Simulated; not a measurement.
# Electron bands of GaSe

A single layer of GaSe with a hexagonal cell, 4.8 Å from its lowest to its highest nuclei, with a = 3.773 Å in the plane. The plot shows bands calculated with the PBE functional (a plane-wave cutoff of 420 eV and 6 × 6 × 1 k-points). Dots are the computed points. Zero is the top of the valence band.

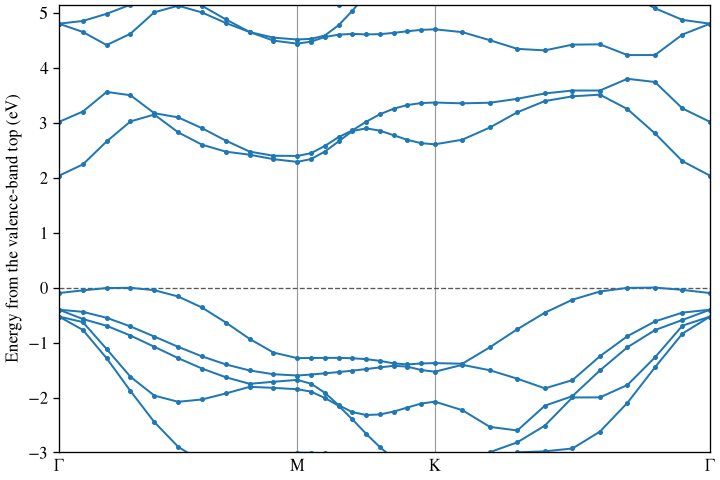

Along this path the valence-band top lies between Γ and K (about 20 % of the way from Γ) and the conduction-band bottom at Γ. The gap between them is 2.04 eV and indirect; the smallest vertical gap is 2.14 eV, at Γ. Another maximum, between Γ and M (about 30 % of the way from Γ), lies only 4 meV lower. Gaps from PBE tend to fall short of measured ones, often by a third or more. The run leaves out spin–orbit coupling, which splits some of these bands by up to a few tenths of an eV.

| point | highest filled (eV) | lowest empty (eV) | difference (eV) |
| --- | --- | --- | --- |
| Γ | −0.10 | 2.04 | 2.14 |
| M | −1.28 | 2.29 | 3.57 |
| K | −1.37 | 2.61 | 3.98 |

Run time: 7.7 s on 1 × NVIDIA H100 80GB HBM3 (shared by up to 6 runs) with 3 threads of AMD EPYC 7R13 (Zen 3), shared host (SCF and bands, PBE, GaSe, 4 atoms, k-mesh 6×6×1, cutoff 420 eV).
